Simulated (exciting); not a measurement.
# The S L₂,₃ edge of MgS from the Bethe–Salpeter equation

MgS in the hexagonal space group P6₃mc, a = 4.035 Å and c = 6.432 Å. The absorbing S atom has four Mg at 2.45 to 2.47 Å as nearest neighbours. The S L₂,₃ edge comes from the Bethe–Salpeter equation on LDA bands in exciting, an all-electron program, with 32 empty bands on 4 × 4 × 2 k-points and a Lorentzian half width of 0.45 eV. The curves differ in how much of the interaction between the excited electron and the core hole they keep.

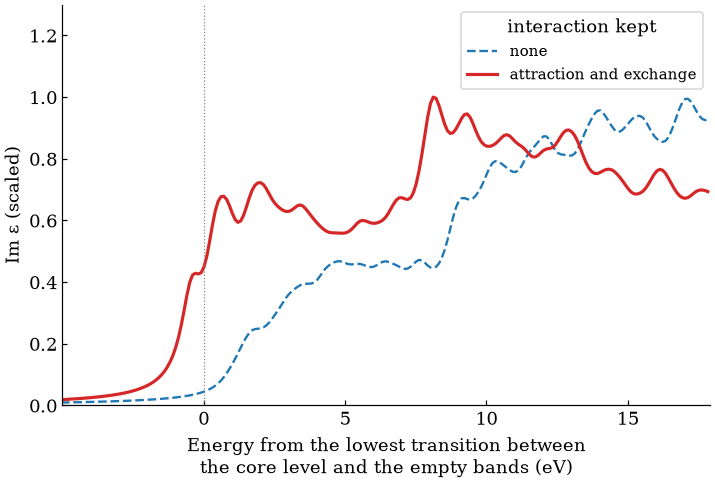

Of the absorption drawn, the part below 3 eV rises from 6 to 18 %: the attraction between the electron and the hole moves weight down. The first bright line lies 0.4 eV below the plot's zero: there the electron is bound to the core hole, though the broadening merges the line with its neighbours. On 32 k-points such energies aren't converged. Leaving out the exchange part of the interaction changes the curve by at most 6 % of its height. With 32 k-points the small features at higher energy aren't all real. The computed onset is no measured edge energy, so only energy differences are shown. This is not the usual form of MgS, which has the space group Fm3̄m.

Wall times in the study that this comes from, which may hold more runs than are used here (exciting, LDA, LAPW, MgS, 4 atoms), on shared hosts:

| run | k-mesh | empty bands | hardware | runs | wall time |
| --- | --- | --- | --- | --- | --- |
| SCF | 5×5×2 | – | 4 MPI ranks of Intel Xeon at 2.70GHz | 2 | 20 s each |
| core-level BSE | 4×4×2 | 32 | 4 MPI ranks of Intel Xeon at 2.70GHz | 1 | 23 min |
| independent-particle core spectrum, from stored matrix elements | 4×4×2 | 32 | 4 threads of Intel Xeon at 2.70GHz | 1 | 1.5 s |
| core-level BSE without exchange, from stored matrix elements | 4×4×2 | 32 | 4 threads of Intel Xeon at 2.70GHz | 1 | 3.6 min |

Each time is that of one step. Some steps read the files of earlier runs, which need not all be listed here.
